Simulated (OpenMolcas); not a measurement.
# A workflow on C5H8O2 (acetylacetone (keto form)), part 3 of 3

OpenMolcas 26.06. Earlier steps stand in the parts before.

## (6) An energy scan at MC-PDFT[tPBE](2,2)/ANO-R1 (sfX2C, RICD fitting) (run 5)

File step5.input:

```
>>> COPY $CurrDir/step2.RasOrb $Project.RasOrb
>>> ForEach K in (1, 2, 3, 4, 5, 6, 7, 8, 9)
&GATEWAY
Coord = $CurrDir/point$K.xyz
Basis = ANO-R1
Group = NoSym
RICD
&SEWARD
&RASSCF
FileOrb = $Project.RasOrb
Spin = 1
Nactel = 2 0 0
Inactive = 26
Ras2 = 2
OrbListing = Nothing
OrbAppear = Compact
&MCPDFT
KSDFT = T:PBE
>>> EndDo
```

Run with:

```bash
$ export MOLCAS_MEM=1860
$ pymolcas step5.input > step5.log
```

What it wrote:

```text
--- Start Module: gateway ---

                                              &GATEWAY

                       available to each process: 1.9 GB of memory, 1 thread

++    Symmetry information:
      ---------------------

                    Character Table for C1

                             E
                    a        1  x, y, xy, Rz, z, xz, Ry, yz, Rx, I
--

++    Basis set information:
      ----------------------

      Basis set label: C.ANO-R...3S2P1D.

      Electronic valence basis set:
      ------------------
      Associated Effective Charge   6.000000 au
      Associated Actual Charge      6.000000 au
      Nuclear Model: Finite nucleus - Gaussian distribution
        Gaussian exponent, Xi/bohr**(-2):  6.80775E+08

      Shell  nPrim  nBasis  Cartesian Spherical Contaminant
         s      12       3        X
         p       7       2        X
         d       3       1                 X

      Basis set label: O.ANO-R...3S2P1D.

      Electronic valence basis set:
      ------------------
      Associated Effective Charge   8.000000 au
      Associated Actual Charge      8.000000 au
      Nuclear Model: Finite nucleus - Gaussian distribution
        Gaussian exponent, Xi/bohr**(-2):  5.86314E+08

      Shell  nPrim  nBasis  Cartesian Spherical Contaminant
         s      13       3        X
         p       8       2        X
         d       4       1                 X

      Basis set label: C.ANO-R...3S2P1D.

      Electronic valence basis set:
      ------------------
      Associated Effective Charge   6.000000 au
      Associated Actual Charge      6.000000 au
      Nuclear Model: Finite nucleus - Gaussian distribution
        Gaussian exponent, Xi/bohr**(-2):  6.80775E+08

      Shell  nPrim  nBasis  Cartesian Spherical Contaminant
         s      12       3        X
         p       7       2        X
         d       3       1                 X

      Basis set label: O.ANO-R...3S2P1D.

      Electronic valence basis set:
      ------------------
      Associated Effective Charge   8.000000 au
      Associated Actual Charge      8.000000 au
      Nuclear Model: Finite nucleus - Gaussian distribution
        Gaussian exponent, Xi/bohr**(-2):  5.86314E+08

      Shell  nPrim  nBasis  Cartesian Spherical Contaminant
         s      13       3        X
         p       8       2        X
         d       4       1                 X

      Basis set label: H.ANO-R...2S1P.

      Electronic valence basis set:
      ------------------
      Associated Effective Charge   1.000000 au
      Associated Actual Charge      1.000000 au
      Nuclear Model: Finite nucleus - Gaussian distribution
        Gaussian exponent, Xi/bohr**(-2):  2.12482E+09

      Shell  nPrim  nBasis  Cartesian Spherical Contaminant
         s       7       2        X
         p       4       1        X
--

++    Molecular structure info:
      -------------------------

                    ************************************************
                    **** Cartesian Coordinates / bohr, angstrom ****
                    ************************************************

     Center  Label                x              y              z                     x              y              z
        1      C1              -2.302508       2.841205      -2.333774             -1.218435       1.503501      -1.234980
        2      C2              -0.035291       1.153245      -2.174527             -0.018675       0.610271      -1.150710
        3      O3               2.015705       1.732427      -2.975090              1.066665       0.916761      -1.574350
[... 11 lines of this table left out ...]
       15      H15              3.284977      -3.264084       2.657862              1.738335      -1.727279       1.406480

                    ***************************************
                    *    InterNuclear Distances / bohr    *
                    ***************************************

               1 C1            2 C2            3 O3            4 C4            5 C5            6 C6
    1 C1       0.000000
    2 C2       2.831050        0.000000
    3 O3       4.504180        2.276606        0.000000
    4 C4       4.837969        2.878530        4.491019        0.000000
[... 10 lines of this table left out ...]
   15 H15      9.664936        7.340910        7.635858        5.438810        4.019038        2.068015

               7 O7            8 H8            9 H9           10 H10          11 H11          12 H12
    7 O7       0.000000
    8 H8       7.930984        0.000000
    9 H9       7.629712        3.205759        0.000000
   10 H10      5.286464        3.227854        3.317828        0.000000
[... 4 lines of this table left out ...]
   15 H15      5.754112       10.872057       10.748142        9.535279        6.869799        4.931311

              13 H13          14 H14          15 H15
   13 H13      0.000000
   14 H14      3.395449        0.000000
   15 H15      3.371938        3.317897        0.000000

                    *******************************************
                    *    InterNuclear Distances / angstrom    *
                    *******************************************

               1 C1            2 C2            3 O3            4 C4            5 C5            6 C6
    1 C1       0.000000
    2 C2       1.498127        0.000000
    3 O3       2.383510        1.204728        0.000000
    4 C4       2.560143        1.523253        2.376545        0.000000
[... 10 lines of this table left out ...]
   15 H15      5.114464        3.884642        4.040722        2.878095        2.126783        1.094346

[... 179 lines left out ...]
                                         RASSCF iterations: Energy and convergence statistics
[... 21 lines left out ...]
      energy=    -344.019960
[... 11 lines left out ...]
++    Final optimization conditions:
[... 17 lines left out ...]
      Von Neumann Entropy (Root   1) =  0.05159
[... 105 lines left out ...]
 ###    WARNING: Deprecation warning: KSDF should be replaced                ###
[... 108 lines left out ...]
::    MCPDFT root number  1 Total energy:   -345.59308894
[... 345 lines left out ...]
      Note: transformation to natural orbitals
[... 8 lines left out ...]
      Natural orbitals and occupation numbers for root  1
[... 20 lines left out ...]
      Final state energy(ies):
[... 96 lines left out ...]
      Natural orbitals for root   1 are written to the RASORB.1 file
[... 89 lines left out ...]
++    MC-PDFT RESULTS, STATE 0001
[... 359 lines left out ...]
                                         RASSCF iterations: Energy and convergence statistics
[... 21 lines left out ...]
      energy=    -344.027014
[... 11 lines left out ...]
++    Final optimization conditions:
[... 17 lines left out ...]
      Von Neumann Entropy (Root   1) =  0.09306
[... 105 lines left out ...]
 ###    WARNING: Deprecation warning: KSDF should be replaced                ###
[... 108 lines left out ...]
::    MCPDFT root number  1 Total energy:   -345.59902446
[... 344 lines left out ...]
      Note: transformation to natural orbitals
[... 8 lines left out ...]
      Natural orbitals and occupation numbers for root  1
[... 20 lines left out ...]
      Final state energy(ies):
[... 96 lines left out ...]
      Natural orbitals for root   1 are written to the RASORB.1 file
[... 282 lines left out ...]
      Nuclear repulsion energy =  295.69439012
[... 89 lines left out ...]
      printout of CI-coefficients larger than  0.05 for root  1
[... 9 lines left out ...]
      *                                                    Final results                                                     *
[... 19 lines left out ...]
::    RASSCF root number  1 Total energy:   -343.93021146
[... 94 lines left out ...]
      Spin density orbitals for root   1 are written to the SPDORB.1 file
[... 117 lines left out ...]
      Total MCPDFT energy for state   1                                  -345.49557785
[... 336 lines left out ...]
      Convergence after 10 iterations
[... 12 lines left out ...]
      conf/sym  11     Coeff  Weight
[... 14 lines left out ...]
      RASSCF energy for state  1                   -343.89576322
[... 47 lines left out ...]
      Dipole Moment (debye):
[... 115 lines left out ...]
      Wave function energy weight                0.00
[... 319 lines left out ...]
      Nuclear repulsion energy =  294.25286680
[... 89 lines left out ...]
      printout of CI-coefficients larger than  0.05 for root  1
[... 9 lines left out ...]
      *                                                    Final results                                                     *
[... 19 lines left out ...]
::    RASSCF root number  1 Total energy:   -343.87231072
[... 94 lines left out ...]
      Spin density orbitals for root   1 are written to the SPDORB.1 file
[... 117 lines left out ...]
      Total MCPDFT energy for state   1                                  -345.42486588
[... 336 lines left out ...]
      Convergence after 10 iterations
[... 12 lines left out ...]
      conf/sym  11     Coeff  Weight
[... 14 lines left out ...]
      RASSCF energy for state  1                   -343.86227111
[... 47 lines left out ...]
      Dipole Moment (debye):
[... 26 lines left out ...]
      Total       -0.4822   0.3590  -0.3646  -0.5344   0.3710  -0.7510  -0.3677  -0.0136   0.2528   0.2577

                   H11      H12      H13      H14      H15
      Nuclear      1.0000   1.0000   1.0000   1.0000   1.0000
      Electronic  -0.7501  -0.7473  -0.7411  -0.7418  -0.7467

      Total        0.2499   0.2527   0.2589   0.2582   0.2533
--

      Natural Bond Order analysis for root number:  1

++    Natural Bond Order analysis
      ---------------------------
      Based on LoProp computed density
      -------------------------------------------------------------------------------------
      Atom A       Atom B       Bond Order
        C6           H13            0.776
      -------------------------------------------------------------------------------------
      NBO located      1.553 electrons involved in    1 bonds.
      NBO located      0.998 non-bonded electrons on atom C1
      NBO located      0.997 non-bonded electrons on atom C2
      NBO located      0.999 non-bonded electrons on atom O3
      NBO located      0.998 non-bonded electrons on atom C4
      NBO located      0.997 non-bonded electrons on atom C5
      NBO located      0.989 non-bonded electrons on atom C6
      NBO located      0.999 non-bonded electrons on atom O7
      The remaining   23.534 electrons are to be considered as diffuse
--

--

      Average orbitals are written to the RASORB file
      Natural orbitals for root   1 are written to the RASORB.1 file
      Spin density orbitals for root   1 are written to the SPDORB.1 file

--- Stop Module: rasscf /rc=_RC_ALL_IS_WELL_ ---
--- Module rasscf spent 13 seconds ---

--- Start Module: mcpdft ---

                                              &MCPDFT

                       available to each process: 1.9 GB of memory, 1 thread

 ###############################################################################
 ###    WARNING: Deprecation warning: KSDF should be replaced                ###
 ###    with FUNC keyword                                                    ###
 ###############################################################################

++    Wave function specifications:
      -----------------------------

      Number of closed shell electrons          52
      Number of electrons in active shells       2
      Max number of holes in RAS1 space          0
      Max nr of electrons in RAS3 space          0
      Number of inactive orbitals               26
      Number of active orbitals                  2
      Number of secondary orbitals             110
      Spin quantum number                      0.0
      State symmetry                             1
      Number of CSFs                             3
      Number of RASSCF root(s) available         1
--

++    Orbital specifications:
      -----------------------

      Symmetry species                           1
                                                 a
      Frozen orbitals                            0
      Inactive orbitals                         26
      Active orbitals                            2
      RAS1 orbitals                              0
      RAS2 orbitals                              2
      RAS3 orbitals                              0
      Secondary orbitals                       110
      Deleted orbitals                           0
      Number of basis functions                138
--

++    MCPDFT specifications:
      ----------------------

      Cholesky decomposition                     On
      Type of calculation                        MC-PDFT
      On-Top Functional                          T:PBE
      Exchange scaling factor                    1.00
      Correlation scaling factor                 1.00
      Wave function energy weight                0.00
--

      Numerical integration parameters
      --------------------------------
      Radial quadrature type:                         MHL
      Size of radial grid:                            75
      Lebedev angular grid:                           29
      Angular grid pruned with the crowding factor:  3.00E+00
                                 and fading factor:  6.00E+00
      Screening threshold for integral computation:   1.00E-11
      Radial quadrature accuracy:                     1.00E-25
      Maximum batch size:                             128
      AO values are stored on disk

++    DFT functional specifications:
      ------------------------------
      Using Libxc version: 6.2.2
      Please cite the following reference:
      S. Lehtola, C. Steigemann, M. J.T. Oliveira, and M. A.L. Marques.,  SoftwareX 7, 1–5 (2018) doi:10.1016/j.softx.2017.11.002

      * Perdew, Burke & Ernzerhof
        - J. P. Perdew, K. Burke, and M. Ernzerhof.,  Phys. Rev. Lett. 77, 3865 (1996) doi:10.1103/PhysRevLett.77.3865
        - J. P. Perdew, K. Burke, and M. Ernzerhof.,  Phys. Rev. Lett. 78, 1396 (1997) doi:10.1103/PhysRevLett.78.1396
      * Perdew, Burke & Ernzerhof
        - J. P. Perdew, K. Burke, and M. Ernzerhof.,  Phys. Rev. Lett. 77, 3865 (1996) doi:10.1103/PhysRevLett.77.3865
        - J. P. Perdew, K. Burke, and M. Ernzerhof.,  Phys. Rev. Lett. 78, 1396 (1997) doi:10.1103/PhysRevLett.78.1396
--
   File JOBOLD not found -- use JOBIPH.
      The MO-coefficients are taken from the file:
      JOBIPH
 Reference MC-SCF energies taken from JOBIPH

++    MC-PDFT RESULTS, STATE 0001
      ---------------------------

      MCSCF reference energy                                             -343.86227111

      Integrated total density:                                                 54.000
      Integrated alpha density before functional transformation:                27.000
      Integrated  beta density before functional transformation:                27.000
      Integrated alpha density  after functional transformation:                27.959
      Integrated  beta density  after functional transformation:                26.041
      Integrated alpha tau     before functional transformation:                 0.000
      Integrated  beta tau     before functional transformation:                 0.000
      Integrated alpha tau      after functional transformation:                 0.000
      Integrated  beta tau      after functional transformation:                 0.000
      NOTE:
      Densities after transformation are intermediate quantities
      and should not be interpreted as real spin densities

      Exchange energy scaling factor                                          1.000000
      Correlation energy scaling factor                                       1.000000

      Integrated alpha exchange energy                                      -22.929008
      Integrated beta  exchange energy                                      -22.173720
      Integrated  correlation   energy                                       -1.754139

      Nuclear Repulsion energy                                            293.37545968
      CASSCF contribution energy                                         -298.55470959
      On-top energy                                                       -46.85686804

      Total MCPDFT energy for state   1                                  -345.41157763
--

::    MCPDFT root number  1 Total energy:   -345.41157763

--- Stop Module: mcpdft /rc=_RC_ALL_IS_WELL_ ---
--- Module mcpdft spent 5 seconds ---

>>> END FOREACH

.##################.
.# Happy landing! #.
.##################.

    Timing: Wall=271.59 User=257.69 System=12.39
```

Wall time 4.5 min (1 thread of AMD EPYC 7R43 (Zen 3), shared host); peak memory 0.1 GiB.

The scan, from its lowest point:

```csv
H8–C1 (Å),energy (kJ/mol)
0.979,28.5
1.088,0.0
1.197,13.0
1.360,69.6
1.578,167.9
1.850,284.6
2.176,390.9
2.612,470.2
3.265,505.1
```

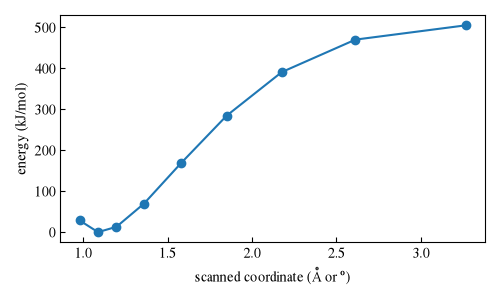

Energy along the scan.

## (7) What came out

The summary covers parts 1 to 3.

| quantity | value |
| --- | --- |
| run 1, HF/ANO-R0: total energy | -342.90254 Eh |
| run 1, HF/ANO-R0: dipole moment | 0.59 D |
| run 1, HF/ANO-R0: HOMO energy | -11.52 eV |
| run 1, HF/ANO-R0: LUMO energy | 3.91 eV |
| run 1, HF/ANO-R0: HOMO–LUMO gap | 15.43 eV |
| run 2, CASSCF(2,2)/ANO-R1: total energy | -344.03145 Eh |
| run 2, CASSCF(2,2)/ANO-R1: dipole moment (CASSCF density) | 1.77 D |
| run 3, CASPT2(2,2)/ANO-R1: lowest energy of the scan | -345.08803 Eh |
| run 4, SC-NEVPT2(2,2)/ANO-R1: lowest energy of the scan | -345.08487 Eh |
| run 5, MC-PDFT[tPBE](2,2)/ANO-R1: lowest energy of the scan | -345.60396 Eh |

**Reading.** Mulliken charges (run 1, HF/ANO-R0) run from -0.89 on C1 to +0.29 on H8. Mulliken charges (run 2, CASSCF(2,2)/ANO-R1) run from -0.37 on O3 to +0.36 on C5.
